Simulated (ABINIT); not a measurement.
Elastic calculation of NbB$_{2}$ (part 1 of 3)

NbB$_{2}$ (P6/mmm, 3 atoms in the cell), computed with Kohn-Sham DFT of a periodic cell, PBEsol, PseudoDojo NC SR PBEsol v0.4.1 standard, no spin polarisation (ABINIT 10.8.3).

The structure derives from an entry of the Crystallography Open Database.

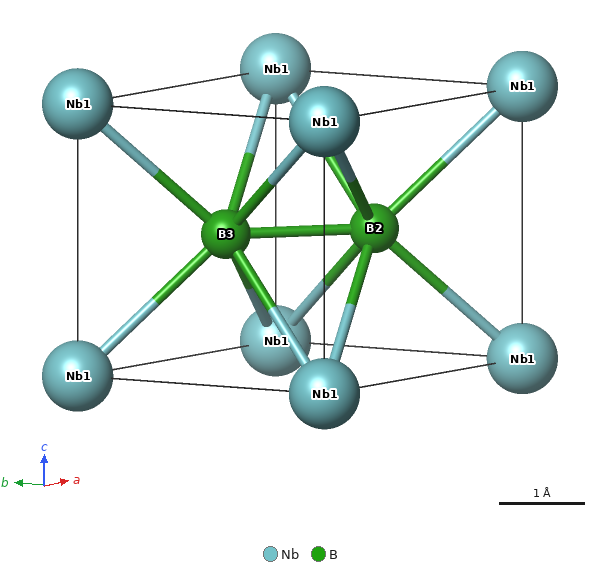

Fig. 1: The input geometry (ball-and-stick view of the cell of the calculation, seen at an oblique angle; atoms are numbered from 1 in the order of the input). An atom can appear more than once, as a periodic image.

### Results in brief

```tsv
quantity	value
outcome	converged
space group (tolerance 0.01 Å)	P6/mmm (191)
electrons treated	19
free energy	−1856.1700 eV
Fermi energy	15.487 eV
pressure	−0.46 GPa
largest force (length of the vector)	under 0.001 eV/Å
hardware	4 threads of Arm Neoverse V2, 24 GiB of memory available, shared host
```

### Notes

The settings depart from the standard set-up of this series, which can bear on the numbers. Points of doubt noted for this run: k mesh coarse for metal response.

### Input file
```
# Datasets
ndtset 2

# Pseudopotentials
pp_dirpath "./"
pseudos "Nb.upf, B.upf"

# Structure
acell 3*1.0 Angstrom
rprim
     3.0970732200     0.0000000000     0.0000000000
    -1.5485366100     2.6821440900     0.0000000000
     0.0000000000     0.0000000000     3.2950553100
ntypat 2
znucl 41 5
natom 3
typat 1 2 2
chkprim 0
chksymtnons 0
tolsym 1.0e-6
xred
            0.0            0.0            0.0
            2/3            1/3            1/2
            1/3            2/3            1/2

# Plane-wave basis
ecut 41.0
ecutsm 0.5

# k points
ngkpt 8 8 6
nshiftk 1
shiftk 0.0 0.0 0.5

# Exchange and correlation
ixc -116133

# Bands and occupations
nband 18
occopt 3
tsmear 0.05 eV

# SCF cycle
nstep 80

# Output
prteig 0
prtebands 0
prtwf 0
prtden 0
prtpot 0

# Dataset 1: ground state
kptopt1 1
tolvrs1 1.0e-15
prtwf1 1
tolwfr1 1.0e-14
nbdbuf1 4
nline1 6

# Dataset 2: response at q = 0 to atomic displacements, strain
rfphon2 1
rfstrs2 3
rfatpol2 1 3
rfdir2 1 1 1
getwfk2 1
kptopt2 2
nqpt2 1
qpt2 0.0 0.0 0.0
tolvrs2 1.0e-8
```

### File mrgddb.in
```
merged_DDB
NbB2
2
runo_DS1_DDB
runo_DS2_DDB
```

### File anaddb.abi
```
ddb_filepath "merged_DDB"
output_file "anaddb.abo"
outdata_prefix "ana"
asr 1
chneut 0
dipdip 0
dieflag 0
enunit 0
elaflag 5
instrflag 1
eivec 1
nph1l 1
qph1l 0.0 0.0 0.0 1.0
```

Run as:
```bash
mpirun --bind-to none -np 4 abinit run.abi > log 2>&1
mrgddb < mrgddb.in > mrgddb.log 2>&1
anaddb anaddb.abi > anaddb.log 2>&1
```

### The program's output
```
.Version 10.8.3 of ABINIT
 DATASET    1 : space group P6/m m m (#191); Bravais hP (primitive hexag.)
================================================================================
 Values of the parameters that define the memory need for DATASET  1.
     intxc =       0    ionmov =       0      iscf =       7    lmnmax =       6
     lnmax =       6     mgfft =      36  mpssoang =       3    mqgrid =    3001
     natom =       3  nloc_mem =       1    nspden =       1   nspinor =       1
    nsppol =       1      nsym =      24    n1xccc =    2501    ntypat =       2
    occopt =       3   xclevel =       2
       mpw =        2340          nfft =       46656          nkpt =          30
================================================================================
================================================================================

 DATASET    2 : space group P6/m m m (#191); Bravais hP (primitive hexag.)
================================================================================
 Values of the parameters that define the memory need for DATASET  2 (RF).
     intxc =       0      iscf =       7    lmnmax =       6     lnmax =       6
     mgfft =      36  mpssoang =       3    mqgrid =    3001     natom =       3
  nloc_mem =       1    nspden =       1   nspinor =       1    nsppol =       1
      nsym =      24    n1xccc =    2501    ntypat =       2    occopt =       3
   xclevel =       2
      nfft =       46656          nkpt =         192
================================================================================
================================================================================

--------------------------------------------------------------------------------
------------- Echo of variables that govern the present computation ------------
--------------------------------------------------------------------------------
 -outvars: echo values of preprocessed input variables --------
            acell      1.8897261259E+00  1.8897261259E+00  1.8897261259E+00 Bohr
              amu      9.29063800E+01  1.08110000E+01
          chkprim           0
      chksymtnons           0
             ecut      4.10000000E+01 Hartree
           ecutsm      5.00000000E-01 Hartree
           getwfk1          0
           getwfk2          1
              ixc     -116133
           jdtset        1    2
                       outvar_i_n : Printing only first  50 k-points.
           kptopt1          1
           kptopt2          2
         kptrlatt        8    0    0      0    8    0      0    0    6
          kptrlen      3.73605126E+01
            natom           3
            nband1         18
            nband2         18
           nbdbuf1          4
           nbdbuf2          2
           ndtset           2
            ngfft          36      36      36
             nkpt1         30
             nkpt2        192
            nline1          6
            nline2          4
             nqpt1          0
             nqpt2          1
            nstep          80
             nsym          24
           ntypat           2
                       prtocc : prtvol=0, do not print more k-points.
           occopt           3
        optdriver1          0
        optdriver2          1
           prtden           0
        prtebands           0
           prteig           0
            prtwf1          1
            prtwf2          0
           rfphon1          0
           rfphon2          1
           rfstrs1          0
           rfstrs2          3
            rprim      3.0970732200E+00  0.0000000000E+00  0.0000000000E+00
                      -1.5485366100E+00  2.6821440900E+00  0.0000000000E+00
                       0.0000000000E+00  0.0000000000E+00  3.2950553100E+00
           shiftk      0.00000000E+00  0.00000000E+00  5.00000000E-01
          spgroup         191
           tolsym      1.00000000E-06
           tolvrs1     1.00000000E-15
           tolvrs2     1.00000000E-08
           tolwfr1     1.00000000E-14
           tolwfr2     0.00000000E+00
           tsmear      1.83746611E-03 Hartree
            typat      1  2  2
                       outvars : Printing only first  50 k-points.
           xangst      0.0000000000E+00  0.0000000000E+00  0.0000000000E+00
                       1.5485366100E+00  8.9404803000E-01  1.6475276550E+00
                      -1.8140385080E-17  1.7880960600E+00  1.6475276550E+00
            xcart      0.0000000000E+00  0.0000000000E+00  0.0000000000E+00
                       2.9263100888E+00  1.6895059201E+00  3.1133760528E+00
                      -3.4280359619E-17  3.3790118402E+00  3.1133760528E+00
             xred      0.0000000000E+00  0.0000000000E+00  0.0000000000E+00
                       6.6666666667E-01  3.3333333333E-01  5.0000000000E-01
                       3.3333333333E-01  6.6666666667E-01  5.0000000000E-01
            znucl       41.00000    5.00000

================================================================================

 chkinp: Checking input parameters for consistency, jdtset=   1.

 chkinp: Checking input parameters for consistency, jdtset=   2.

================================================================================
== DATASET  1 ==================================================================

--- !DatasetInfo
iteration_state: {dtset: 1, }
dimensions: {natom: 3, nkpt: 30, mband: 18, nsppol: 1, nspinor: 1, nspden: 1, mpw: 2340, }
cutoff_energies: {ecut:  41.0, pawecutdg:  -1.0, }
electrons: {nelect:   1.90000000E+01, charge:   0.00000000E+00, occopt:   3.00000000E+00, tsmear:   1.83746611E-03, }
meta: {optdriver: 0, ionmov: 0, optcell: 0, iscf: 7, paral_kgb: 0, }
...

 Real(R)+Recip(G) space primitive vectors, cartesian coordinates (Bohr,Bohr^-1):
 R(1)=  5.8526202  0.0000000  0.0000000  G(1)=  0.1708636  0.0986482  0.0000000
 R(2)= -2.9263101  5.0685178  0.0000000  G(2)=  0.0000000  0.1972963  0.0000000
 R(3)=  0.0000000  0.0000000  6.2267521  G(3)=  0.0000000  0.0000000  0.1605974
 Unit cell volume ucvol=  1.8471106E+02 bohr^3
 Angles (23,13,12)=  9.00000000E+01  9.00000000E+01  1.20000000E+02 degrees

 getcut: wavevector=  0.0000  0.0000  0.0000  ngfft=  36  36  36
         ecut(hartree)=     41.000   => boxcut(ratio)=   2.00578

--- Pseudopotential description ------------------------------------------------
- pspini: atom type   1  psp file is ./Nb.upf
  41.00000  13.00000  180301                  znucl, zion, pspdat
12 -116133 2 -1 1660                          pspcod,pspxc,lmax,lloc,mmax
     nproj     2     2     2

- pspini: atom type   2  psp file is ./B.upf
   5.00000   3.00000  180301                  znucl, zion, pspdat
12 -116133 1 -1 1534                          pspcod,pspxc,lmax,lloc,mmax
     nproj     2     2     0

   4.19341958E+02                                ecore*ucvol(ha*bohr**3)
--------------------------------------------------------------------------------

================================================================================

--- !BeginCycle
iteration_state: {dtset: 1, }
solver: {iscf: 7, nstep: 80, nline: 6, wfoptalg: 0, }
tolerances: {tolwfr: 1.00E-14, tolvrs: 1.00E-15, }
...

     iter   Etot(hartree)      deltaE(h)  residm     vres2
 ETOT  1  -67.935264381490    -6.794E+01 3.823E-02 1.728E+03
 ETOT  2  -67.939407352465    -4.143E-03 7.085E-05 1.730E+03
 ETOT  3  -68.211519043388    -2.721E-01 4.558E-03 9.019E+00
 ETOT  4  -68.212938588803    -1.420E-03 1.813E-05 3.108E-01
 ETOT  5  -68.212985777458    -4.719E-05 1.040E-06 2.463E-02
 ETOT  6  -68.212988966093    -3.189E-06 9.839E-08 1.154E-03
 ETOT  7  -68.212989169253    -2.032E-07 5.503E-09 2.332E-05
 ETOT  8  -68.212989173042    -3.789E-09 9.420E-11 3.840E-07
 ETOT  9  -68.212989173102    -6.021E-11 1.110E-12 1.508E-10
 ETOT 10  -68.212989173103    -8.953E-13 9.644E-15 1.092E-11
 ETOT 11  -68.212989173104    -5.684E-13 9.581E-15 1.493E-12
 ETOT 12  -68.212989173104     4.121E-13 9.901E-15 2.970E-15
 ETOT 13  -68.212989173103     1.847E-13 9.900E-15 2.250E-16

 At SCF step   13  max residual=  9.90E-15 < tolwfr=  1.00E-14 AND vres2   =  2.25E-16 < tolvrs=  1.00E-15 =>converged.

 Cartesian components of stress tensor (hartree/bohr^3)
  sigma(1 1)=  1.68016715E-05  sigma(3 2)=  0.00000000E+00
  sigma(2 2)=  1.68016338E-05  sigma(3 1)=  0.00000000E+00
  sigma(3 3)=  1.36881401E-05  sigma(2 1)=  0.00000000E+00

--- !ResultsGS
iteration_state: {dtset: 1, }
comment   : Summary of ground state results
lattice_vectors:
- [  5.8526202,   0.0000000,   0.0000000, ]
- [ -2.9263101,   5.0685178,   0.0000000, ]
- [  0.0000000,   0.0000000,   6.2267521, ]
lattice_lengths: [   5.85262,    5.85262,    6.22675, ]
lattice_angles: [ 90.000,  90.000, 120.000, ] # degrees, (23, 13, 12)
lattice_volume:   1.8471106E+02
convergence: {deltae:  1.847E-13, res2:  2.250E-16, residm:  9.900E-15, diffor: null, }
etotal    :  -6.82129892E+01
entropy   :   0.00000000E+00
fermie    :   5.69142180E-01
cartesian_stress_tensor: # hartree/bohr^3
- [  1.68016715E-05,   0.00000000E+00,   0.00000000E+00, ]
- [  0.00000000E+00,   1.68016338E-05,   0.00000000E+00, ]
- [  0.00000000E+00,   0.00000000E+00,   1.36881401E-05, ]
pressure_GPa:  -4.6379E-01
xred      :
- [  0.0000E+00,   0.0000E+00,   0.0000E+00, Nb]
- [  6.6667E-01,   3.3333E-01,   5.0000E-01,  B]
- [  3.3333E-01,   6.6667E-01,   5.0000E-01,  B]
cartesian_forces: # hartree/bohr
- [  6.13433560E-29,   3.54166030E-29,  -0.00000000E+00, ]
- [  6.13433560E-29,  -6.02082252E-28,  -0.00000000E+00, ]
- [ -1.22686712E-28,   5.66665649E-28,  -0.00000000E+00, ]
force_length_stats: {min:   7.08332062E-29, max:   6.05199178E-28, mean:   4.18609055E-28, }
...

 Integrated electronic density in atomic spheres:
 ------------------------------------------------
 Atom  Sphere_radius  Integrated_density
    1        2.00000          9.47593643
    2        2.00000          2.78172808
    3        2.00000          2.78172808
================================================================================

 ----iterations are completed or convergence reached----

 Mean square residual over all n,k,spin=   38.284E-16; max=  99.001E-16
 reduced coordinates (array xred) for    3 atoms
       0.000000000000      0.000000000000      0.000000000000
       0.666666666667      0.333333333333      0.500000000000
       0.333333333333      0.666666666667      0.500000000000
 rms dE/dt=  1.5649E-27; max dE/dt=  3.2312E-27; dE/dt below (all hartree)
    1       0.000000000000      0.000000000000      0.000000000000
    2       0.000000000000      0.000000000000      0.000000000000
    3       0.000000000000     -0.000000000000      0.000000000000

 cartesian coordinates (angstrom) at end:
    1      0.00000000000000     0.00000000000000     0.00000000000000
    2      1.54853661000000     0.89404803000000     1.64752765500000
    3     -0.00000000000000     1.78809606000000     1.64752765500000
```
